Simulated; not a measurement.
## Molecular dynamics of C$_{2}$H$_{7}$AlFN

- system: C$_{2}$H$_{7}$AlFN, SMILES [CH3][Al]([NH2])[CH2]F
- method: RKS BLYP/6-31G*

The geometry comes from this level: PBE0-D4/def2-TZVP.

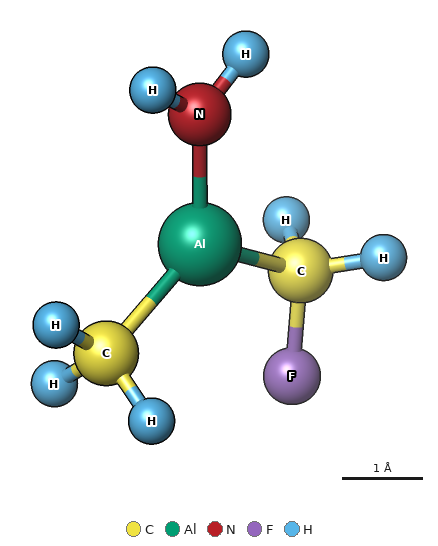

Figure 1. The structure as given in the input (ball-and-stick view, seen at a tilt). Sticks mark near contacts.

**Input**
```yaml
crystal:
  periodic: [false, false, false]
  atoms:
    - {symbol: C, position_ang: [-1.196340, 1.109532, 0.925321]}
    - {symbol: Al, position_ang: [0.176261, -0.026683, 0.145321]}
    - {symbol: N, position_ang: [1.667955, -0.404171, 1.023529]}
    - {symbol: C, position_ang: [-0.003009, -0.827359, -1.664297]}
    - {symbol: F, position_ang: [-1.226345, -0.442837, -2.238905]}
    - {symbol: H, position_ang: [-0.932897, 1.463724, 1.924967]}
    - {symbol: H, position_ang: [-1.380981, 1.985442, 0.295717]}
    - {symbol: H, position_ang: [-2.148956, 0.575706, 0.997683]}
    - {symbol: H, position_ang: [2.419127, -0.982370, 0.683413]}
    - {symbol: H, position_ang: [1.889191, -0.066590, 1.946491]}
    - {symbol: H, position_ang: [0.020673, -1.924288, -1.652605]}
    - {symbol: H, position_ang: [0.792421, -0.515207, -2.352636]}
basis:
  gaussian: {orbitals: "6-31G*"}
hamiltonian: {xc: {name: BLYP}}
md: {timestep: 1 fs, n_steps: 30, ensemble: nvt_langevin, temperature: 300, initial_velocities: maxwell_boltzmann, friction: 0.01, seed: 258}
```

Run as:
```bash
dft run in.yaml --threads 4 --pin off --events-out ev --progress --plain --max-ram 10444MiB
```

**The program's output**
```
Functional definition: BLYP
  name "BLYP"
  cite "Becke, Phys. Rev. A 38, 3098 (1988) doi:10.1103/PhysRevA.38.3098"
  cite "Lee, Yang & Parr, Phys. Rev. B 37, 785 (1988) doi:10.1103/PhysRevB.37.785"
  parameter beta = 0.0042
  parameter a = 0.04918
  parameter b = 0.132
  parameter c = 0.2533
  parameter d = 0.349
  exchange = b88_x(beta = beta)
  correlation = lyp_c(a = a, b = b, c = c, d = d)
1158 factors; their error is unknown
mean field evaluation 1: about -12970.6206 eV, gradient 9.4e1 eV
mean field evaluation 2: about -12922.5434 eV, gradient 1.5e2 eV
mean field evaluation 4: about -12989.4879 eV, gradient 1.2e1 eV
mean field evaluation 8: about -12989.8651 eV, gradient 3.0e-1 eV
mean field evaluation 16: about -12989.8085 eV, gradient 2.2e-4 eV
mean field -12989.80846548 eV, -477.3666562980 hartree, gradient 7.2e-5 eV, S^2 0.000000; 0 other end points of the search recorded, 0 dependent functions left out
the calculation of the forces begins
reference -12989.80880259 eV, -477.3666686864 hartree; 24, 24 occupied and 69, 69 virtual orbitals, 1158 factors
md step     0: t =     0.00 fs  T =   275.0 K  F+E_penalty+E_count = -12989.80846548 eV  E_kin = 0.426558 eV  (28 SCF iters)
these checks for a lower state are left out or cut short: starts, cluster_reference, orbital_swaps, neighbouring_geometries, increment
1158 factors; their error is unknown
mean field -12989.79170540 eV, -477.3660403764 hartree, gradient 1.0e-5 eV, S^2 0.000000; 0 other end points of the search recorded, 0 dependent functions left out
the calculation of the forces begins
reference -12989.79204316 eV, -477.3660527888 hartree; 24, 24 occupied and 69, 69 virtual orbitals, 1158 factors
md step     1: t =     1.00 fs  T =   280.6 K  F+E_penalty+E_count = -12989.79170540 eV  E_kin = 0.435175 eV  (30 SCF iters)
[... from here on the SCF iterations and repeated set-up lines of each step are left out, up to the last step ...]
md step     2: t =     2.00 fs  T =   243.5 K  F+E_penalty+E_count = -12989.71843058 eV  E_kin = 0.377734 eV  (31 SCF iters)
md step     3: t =     3.00 fs  T =   200.0 K  F+E_penalty+E_count = -12989.63164594 eV  E_kin = 0.310197 eV  (31 SCF iters)
md step     4: t =     4.00 fs  T =   147.7 K  F+E_penalty+E_count = -12989.58470263 eV  E_kin = 0.229070 eV  (32 SCF iters)
md step     5: t =     5.00 fs  T =   153.6 K  F+E_penalty+E_count = -12989.58212057 eV  E_kin = 0.238308 eV  (32 SCF iters)
md step     6: t =     6.00 fs  T =   146.9 K  F+E_penalty+E_count = -12989.58393959 eV  E_kin = 0.227835 eV  (32 SCF iters)
md step     7: t =     7.00 fs  T =   130.7 K  F+E_penalty+E_count = -12989.56697499 eV  E_kin = 0.202734 eV  (32 SCF iters)
md step     8: t =     8.00 fs  T =   131.2 K  F+E_penalty+E_count = -12989.55281787 eV  E_kin = 0.203576 eV  (32 SCF iters)
md step     9: t =     9.00 fs  T =   148.3 K  F+E_penalty+E_count = -12989.57326641 eV  E_kin = 0.229959 eV  (32 SCF iters)
md step    10: t =    10.00 fs  T =   178.4 K  F+E_penalty+E_count = -12989.62466841 eV  E_kin = 0.276744 eV  (31 SCF iters)
md step    11: t =    11.00 fs  T =   208.0 K  F+E_penalty+E_count = -12989.67055655 eV  E_kin = 0.322657 eV  (32 SCF iters)
md step    12: t =    12.00 fs  T =   217.1 K  F+E_penalty+E_count = -12989.67429105 eV  E_kin = 0.336690 eV  (32 SCF iters)
md step    13: t =    13.00 fs  T =   174.1 K  F+E_penalty+E_count = -12989.64464467 eV  E_kin = 0.270124 eV  (30 SCF iters)
md step    14: t =    14.00 fs  T =   155.1 K  F+E_penalty+E_count = -12989.61837088 eV  E_kin = 0.240596 eV  (32 SCF iters)
md step    15: t =    15.00 fs  T =   143.5 K  F+E_penalty+E_count = -12989.60427896 eV  E_kin = 0.222577 eV  (32 SCF iters)
md step    16: t =    16.00 fs  T =   133.4 K  F+E_penalty+E_count = -12989.60203743 eV  E_kin = 0.206855 eV  (32 SCF iters)
md step    17: t =    17.00 fs  T =   155.9 K  F+E_penalty+E_count = -12989.60866068 eV  E_kin = 0.241785 eV  (30 SCF iters)
md step    18: t =    18.00 fs  T =   145.5 K  F+E_penalty+E_count = -12989.61536564 eV  E_kin = 0.225672 eV  (32 SCF iters)
md step    19: t =    19.00 fs  T =   156.6 K  F+E_penalty+E_count = -12989.62839290 eV  E_kin = 0.242860 eV  (31 SCF iters)
md step    20: t =    20.00 fs  T =   174.1 K  F+E_penalty+E_count = -12989.65512181 eV  E_kin = 0.270071 eV  (32 SCF iters)
md step    21: t =    21.00 fs  T =   175.1 K  F+E_penalty+E_count = -12989.67980534 eV  E_kin = 0.271530 eV  (32 SCF iters)
md step    22: t =    22.00 fs  T =   178.3 K  F+E_penalty+E_count = -12989.68794124 eV  E_kin = 0.276509 eV  (31 SCF iters)
md step    23: t =    23.00 fs  T =   172.6 K  F+E_penalty+E_count = -12989.68036655 eV  E_kin = 0.267762 eV  (32 SCF iters)
md step    24: t =    24.00 fs  T =   165.1 K  F+E_penalty+E_count = -12989.67047688 eV  E_kin = 0.256114 eV  (32 SCF iters)
md step    25: t =    25.00 fs  T =   159.9 K  F+E_penalty+E_count = -12989.65791333 eV  E_kin = 0.247985 eV  (32 SCF iters)
md step    26: t =    26.00 fs  T =   141.8 K  F+E_penalty+E_count = -12989.63124387 eV  E_kin = 0.219939 eV  (32 SCF iters)
md step    27: t =    27.00 fs  T =   117.5 K  F+E_penalty+E_count = -12989.59488907 eV  E_kin = 0.182193 eV  (31 SCF iters)
md step    28: t =    28.00 fs  T =   104.6 K  F+E_penalty+E_count = -12989.56970011 eV  E_kin = 0.162244 eV  (32 SCF iters)
md step    29: t =    29.00 fs  T =   108.2 K  F+E_penalty+E_count = -12989.57762671 eV  E_kin = 0.167777 eV  (32 SCF iters)
these checks for a lower state are left out or cut short: starts, cluster_reference, orbital_swaps, neighbouring_geometries, increment
1158 factors; their error is unknown
mean field -12989.62241956 eV, -477.3598192365 hartree, gradient 1.0e-5 eV, S^2 0.000000; 0 other end points of the search recorded, 0 dependent functions left out
the calculation of the forces begins
reference -12989.62276005 eV, -477.3598317493 hartree; 24, 24 occupied and 69, 69 virtual orbitals, 1158 factors
1158 factors; their error is unknown
mean field evaluation 256: about -12989.6648 eV, gradient 2.2e0 eV
mean field -12989.62241956 eV, -477.3598192365 hartree, gradient 1.4e-5 eV, S^2 0.000000; 1 other end points of the search recorded, 0 dependent functions left out
the calculation of the forces begins
reference -12989.62276005 eV, -477.3598317493 hartree; 24, 24 occupied and 69, 69 virtual orbitals, 1158 factors
md step    30: t =    30.00 fs  T =   158.0 K  F+E_penalty+E_count = -12989.62241956 eV  E_kin = 0.245044 eV  (30 SCF iters)
```

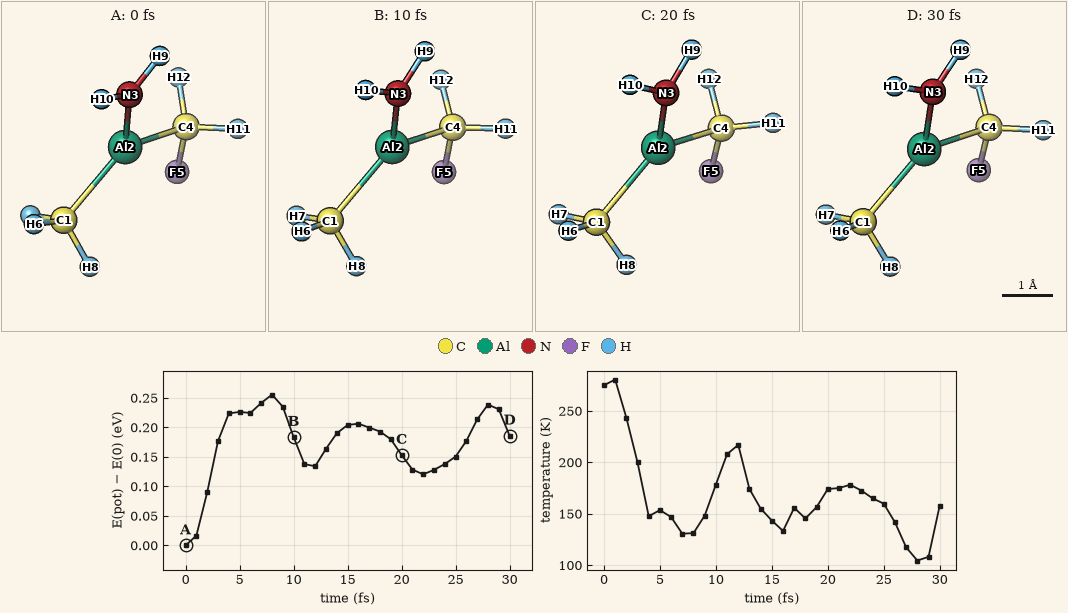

Figure 2. Frames of the molecular dynamics (ball-and-stick, seen at a tilt) above the curves, on which the letters mark them. The trajectory kept here has 31 frames over 30 fs. The temperature starts at 275 K, ranges from 105 to 281 K and averages 149 K over the second half. The potential energy ends 0.186 eV above its first value. After an unweighted best fit of the last frame on the first, the root-mean-square displacement is 0.14 Å, and H10 has moved furthest (0.24 Å).

```
Total energy: -12989.62276005 eV, -477.3598317493 hartree
Atom 0 at    -1.229508     1.100867     0.965742 Å, force     0.324907     0.556966     0.625472 eV/Å
Atom 1 at     0.194366     0.004028     0.237297 Å, force     0.109095    -0.826478    -1.357185 eV/Å
Atom 2 at     1.752096    -0.433733     1.014830 Å, force    -0.181761    -0.098337    -0.518336 eV/Å
Atom 3 at     0.067193    -0.795999    -1.664678 Å, force    -0.130097    -0.079426     0.253613 eV/Å
Atom 4 at    -1.124805    -0.370729    -2.291362 Å, force    -1.013823     0.453777    -0.144472 eV/Å
Atom 5 at    -1.044269     1.248875     2.061402 Å, force    -0.115872     0.443323    -0.534351 eV/Å
Atom 6 at    -1.363476     2.065451     0.403674 Å, force     0.098790    -0.476827     0.588088 eV/Å
Atom 7 at    -2.165193     0.551686     0.917327 Å, force    -0.569719    -0.249321    -0.214689 eV/Å
Atom 8 at     2.517704    -0.872326     0.483447 Å, force    -0.178802     0.185078     0.367960 eV/Å
Atom 9 at     2.086289     0.140672     1.770722 Å, force     0.580582     0.131885     0.617775 eV/Å
Atom 10 at     0.057851    -1.903437    -1.814962 Å, force     0.536900     0.263760     0.305134 eV/Å
Atom 11 at     0.853670    -0.346460    -2.294374 Å, force     0.539800    -0.304401     0.010991 eV/Å
Dipole moment:     0.414615     0.080968     0.329026 e Å
```

**Trajectory as extended XYZ (Å, eV, eV/Å), 9 of the 31 frames kept, from step=0 to step=30**
```
12
Properties=species:S:1:pos:R:3:forces:R:3 step=0 time_fs=0.0 energy=-12989.80847 temperature=275.0
C    -1.1963    1.1095    0.9253    0.0130  -0.0032   0.0077
Al    0.1763   -0.0267    0.1453   -0.2727   0.0264  -0.2484
N     1.6680   -0.4042    1.0235   -0.0209   0.0186   0.0147
C    -0.0030   -0.8274   -1.6643    0.3098  -0.0831   0.1747
F    -1.2263   -0.4428   -2.2389   -0.7959   0.2832  -0.3074
H    -0.9329    1.4637    1.9250    0.0463   0.1355   0.3227
H    -1.3810    1.9854    0.2957   -0.0590   0.2854  -0.1722
H    -2.1490    0.5757    0.9977   -0.2990  -0.1536   0.0463
H     2.4191   -0.9824    0.6834    0.4734  -0.3612  -0.2073
H     1.8892   -0.0666    1.9465    0.1507   0.2070   0.5826
H     0.0207   -1.9243   -1.6526    0.0978  -0.4138   0.0105
H     0.7924   -0.5152   -2.3526    0.3565   0.0588  -0.2239
12
Properties=species:S:1:pos:R:3:forces:R:3 step=4 time_fs=4.0 energy=-12989.58470 temperature=147.7
C    -1.2013    1.1116    0.9249   -1.3258  -0.9682   0.1031
Al    0.1746   -0.0239    0.1342   -0.1122   0.1523   0.9376
N     1.6733   -0.4158    1.0282    0.7616   0.0765   0.5455
C     0.0183   -0.8272   -1.6153    0.0362   0.4221  -2.4088
F    -1.2273   -0.4354   -2.2480   -0.1217   0.3761   0.2714
H    -1.0238    1.3931    1.9706    0.2665   0.5263  -0.0389
H    -1.4004    1.9501    0.2483    0.0665   0.5279   0.2214
H    -2.2052    0.5779    0.9840    0.8008   0.1763  -0.2492
H     2.4500   -0.9493    0.5986   -0.3020   0.2969   0.4473
H     1.9456   -0.0274    1.9601   -0.1387  -0.4334  -0.8952
H    -0.0536   -1.9247   -1.7022    0.8117  -0.1044   0.1196
H     0.8302   -0.3896   -2.3370   -0.7428  -1.0485   0.9462
12
Properties=species:S:1:pos:R:3:forces:R:3 step=8 time_fs=8.0 energy=-12989.55282 temperature=131.2
C    -1.2154    1.1063    0.9314    0.1889   0.6329   0.3897
Al    0.1741   -0.0222    0.1320    0.0757   0.3053   1.7369
N     1.6898   -0.4240    1.0346   -0.8511   0.1743  -0.5736
C     0.0335   -0.8202   -1.5932   -1.9699  -0.9295  -1.5617
F    -1.2226   -0.4243   -2.2594    0.2906   0.2641   0.4922
H    -1.0770    1.3999    2.0130    0.2252   0.2081  -0.9145
H    -1.4160    1.9745    0.2549    0.2703   0.0124   0.5911
H    -2.1665    0.6000    0.9443   -0.8099  -0.7248  -0.1435
H     2.4488   -0.8910    0.5707    0.6656  -0.4197  -0.2001
H     2.0059   -0.0080    1.8933    0.1893   0.2719   0.6051
H    -0.0168   -1.9222   -1.7345    0.6933   0.1820   0.3345
H     0.7922   -0.3981   -2.2256    1.0320   0.0230  -0.7561
12
Properties=species:S:1:pos:R:3:forces:R:3 step=11 time_fs=11.0 energy=-12989.67056 temperature=208.0
C    -1.2236    1.1047    0.9424   -0.3646  -0.1687  -0.4133
Al    0.1762   -0.0219    0.1380    0.0634   0.4706   1.7287
N     1.6973   -0.4265    1.0349    0.2908  -0.1484  -0.6475
C     0.0320   -0.8186   -1.5870   -1.3109   0.0870  -1.6239
F    -1.2148   -0.4140   -2.2653    0.6444  -0.0327   0.5182
H    -1.0947    1.4241    1.9764    0.2386   0.0855   0.3607
H    -1.4045    2.0021    0.3334    0.1043   0.2408  -0.0891
H    -2.1871    0.5671    0.8966   -0.0454  -0.1511   0.0394
H     2.4879   -0.8792    0.5516   -0.2543   0.0285   0.1844
H     2.0643    0.0295    1.8649   -0.0812   0.1451   0.2791
H     0.0680   -1.8921   -1.7209    0.1594  -0.7784   0.2081
H     0.8410   -0.4281   -2.1997    0.5555   0.2220  -0.5449
12
Properties=species:S:1:pos:R:3:forces:R:3 step=15 time_fs=15.0 energy=-12989.60428 temperature=143.5
C    -1.2332    1.1015    0.9493   -0.3950   0.0913  -0.2436
Al    0.1815   -0.0187    0.1557   -0.0376   0.4469   1.0671
N     1.7070   -0.4307    1.0267    0.9319   0.4215   0.4338
C     0.0253   -0.8184   -1.5982    1.0215  -0.1039  -1.7611
F    -1.2012   -0.4002   -2.2712    0.9703  -0.5536   0.3926
H    -1.0950    1.4470    1.9841    0.0067  -0.4156   0.2542
H    -1.3763    2.0550    0.4047   -0.0479  -0.1953  -0.3200
H    -2.1899    0.5210    0.8480    0.3578   0.4416   0.2506
H     2.5099   -0.8507    0.5430   -0.2145  -0.1641  -0.0798
H     2.1277    0.0680    1.8391   -0.6568  -0.2709  -0.4252
H     0.2118   -1.9260   -1.6864   -0.7311   0.3989   0.0423
H     0.9450   -0.4386   -2.2050   -1.2053  -0.0968   0.3890
12
Properties=species:S:1:pos:R:3:forces:R:3 step=19 time_fs=19.0 energy=-12989.62839 temperature=156.6
C    -1.2447    1.1020    0.9534    0.9622   0.9653   0.5239
Al    0.1884   -0.0096    0.1779   -0.2894   0.0576   0.1744
N     1.7153   -0.4395    1.0194   -0.0340  -0.2212  -0.6364
C     0.0287   -0.8172   -1.6281    0.1472  -0.2026   0.5478
F    -1.1780   -0.3916   -2.2759    0.4545  -0.5422   0.0145
H    -1.0782    1.4080    2.0234   -0.1827  -0.4377  -0.5252
H    -1.3574    2.0730    0.4095   -0.1467  -0.5190  -0.0142
H    -2.1498    0.5120    0.8600   -0.7153  -0.0396   0.0691
H     2.5060   -0.8471    0.5280    0.1102  -0.3575  -0.2800
H     2.1129    0.0835    1.7701    0.1852   0.6131   1.0793
H     0.2407   -1.9163   -1.6711   -0.8345   0.1683  -0.1604
H     0.8973   -0.4268   -2.1542    0.3431   0.5156  -0.7927
12
Properties=species:S:1:pos:R:3:forces:R:3 step=22 time_fs=22.0 energy=-12989.68794 temperature=178.3
C    -1.2441    1.1064    0.9590    0.2098  -0.8437   0.1169
Al    0.1918   -0.0033    0.1966   -0.4617  -0.2043  -0.4360
N     1.7190   -0.4455    1.0129    1.1197   0.3946   0.3677
C     0.0384   -0.8131   -1.6413   -0.4873   0.4763   1.0801
F    -1.1603   -0.3888   -2.2800   -0.1612  -0.2819  -0.0847
H    -1.0627    1.3291    2.0120   -0.0460   0.1491   0.3695
H    -1.3513    2.0413    0.4160   -0.2688   0.3981  -0.2709
H    -2.1708    0.4979    0.8849    0.0342   0.3727  -0.0216
H     2.5151   -0.8614    0.4971   -0.4265   0.0732   0.2568
H     2.1169    0.1352    1.7748   -0.2475  -0.4141  -0.2478
H     0.1816   -1.8941   -1.6922   -0.2705  -0.5026  -0.2038
H     0.8548   -0.3734   -2.1762    1.0058   0.3826  -0.9263
12
Properties=species:S:1:pos:R:3:forces:R:3 step=26 time_fs=26.0 energy=-12989.63124 temperature=141.8
C    -1.2363    1.1067    0.9612    0.0040  -0.8284   0.4204
Al    0.1936    0.0024    0.2195   -0.2588  -0.5716  -1.0030
N     1.7320   -0.4451    1.0118   -0.1419   0.6783   0.6022
C     0.0509   -0.8050   -1.6490    0.7283   0.8751  -0.2250
F    -1.1382   -0.3821   -2.2822   -0.8940   0.1412  -0.1148
H    -1.0508    1.2419    2.0387   -0.0135   0.5578   0.0041
H    -1.3495    2.0412    0.4010   -0.1731   0.2374   0.1967
H    -2.1723    0.5120    0.9174    0.0212   0.2591  -0.2534
H     2.4951   -0.8582    0.4963    0.4479  -0.2879  -0.1888
H     2.0983    0.1521    1.7603    0.1267  -0.2560   0.0753
H     0.0894   -1.9112   -1.7502    0.4100   0.2143  -0.0548
H     0.8619   -0.2866   -2.2751   -0.2568  -1.0193   0.5410
12
Properties=species:S:1:pos:R:3:forces:R:3 step=30 time_fs=30.0 energy=-12989.62242 temperature=158.0
C    -1.2295    1.1009    0.9657    0.3249   0.5570   0.6255
Al    0.1944    0.0040    0.2373    0.1091  -0.8265  -1.3572
N     1.7521   -0.4337    1.0148   -0.1818  -0.0983  -0.5183
C     0.0672   -0.7960   -1.6647   -0.1301  -0.0794   0.2536
F    -1.1248   -0.3707   -2.2914   -1.0138   0.4538  -0.1445
H    -1.0443    1.2489    2.0614   -0.1159   0.4433  -0.5344
H    -1.3635    2.0655    0.4037    0.0988  -0.4768   0.5881
H    -2.1652    0.5517    0.9173   -0.5697  -0.2493  -0.2147
H     2.5177   -0.8723    0.4834   -0.1788   0.1851   0.3680
H     2.0863    0.1407    1.7707    0.5806   0.1319   0.6178
H     0.0579   -1.9034   -1.8150    0.5369   0.2638   0.3051
H     0.8537   -0.3465   -2.2944    0.5398  -0.3044   0.0110
```

**Key numbers**

- outcome: finished
- mean temperature over the second half: 149 K
- trajectory: 30 steps, 30 fs
- ensemble: nvt_langevin
- temperature in the input: 300 K
- time step: 1 fs
- potential energy (last step): −12989.6228 eV
- SCF solution under orbital rotations (last step): stable
- largest force (length of the vector) (last step): 1.593 eV/Å
- dipole moment (last step): 2.57 D
- hardware: 4 threads of AMD EPYC, 15 GiB of memory available, shared host
- wall time: 11 s (CPU time 39 s)
- peak memory: 0.51 GiB

**Remarks**

So short a trajectory is not equilibrated. The logged temperature at the start can lie below the typed one, since it is counted over all degrees of freedom. The temperature stays far from the 300 K of the thermostat over the second half: the run isn't equilibrated.
